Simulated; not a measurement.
# Neighbours in LuBi, shell by shell

LuBi in the cubic space group Fm3̄m; a = 6.041 Å. The picture shows the structure after relaxing cell and atoms with PBEsol with D3(BJ) dispersion.

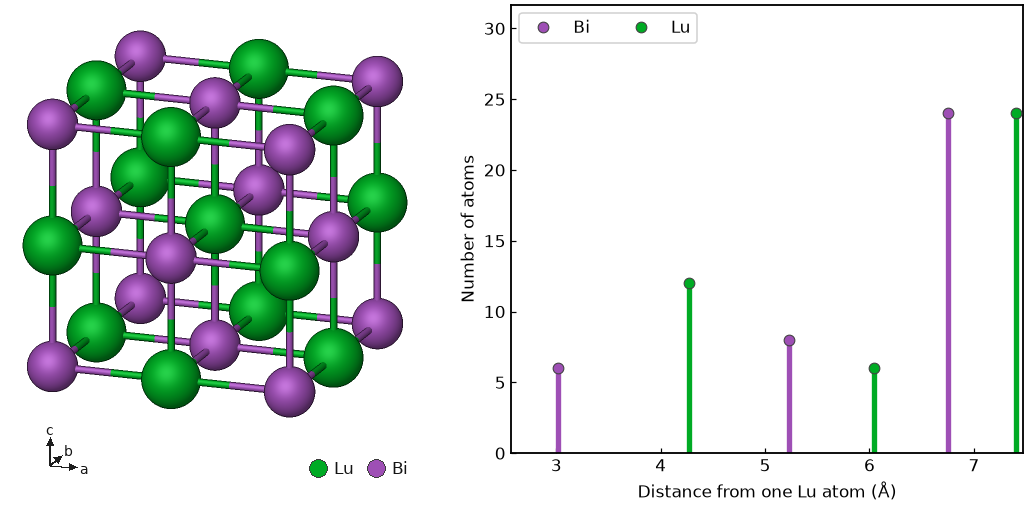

Counting outward from one Lu, the atoms come in shells: 6 Bi at 3.02 Å, 12 Lu at 4.27 Å, 8 Bi at 5.23 Å and 6 Lu at 6.04 Å. These are the distances at which a pair distribution function of the crystal peaks. The nearest other Lu atoms lie 4.27 Å away, 1.41 times as far as the first shell.

| distance (Å) | element | atoms |
| --- | --- | --- |
| 3.021 | Bi | 6 |
| 4.272 | Lu | 12 |
| 5.232 | Bi | 8 |
| 6.041 | Lu | 6 |
| 6.754 | Bi | 24 |
| 7.399 | Lu | 24 |

The run says nothing on whether this crystal structure is the stable one.

Cost of the run (cell relaxation, PBEsol+D3(BJ), LuBi, 2 atoms, k-mesh 16×16×16, cutoff 420 eV): 6.7 s of wall time on 8 threads of Arm Neoverse V2, shared host.
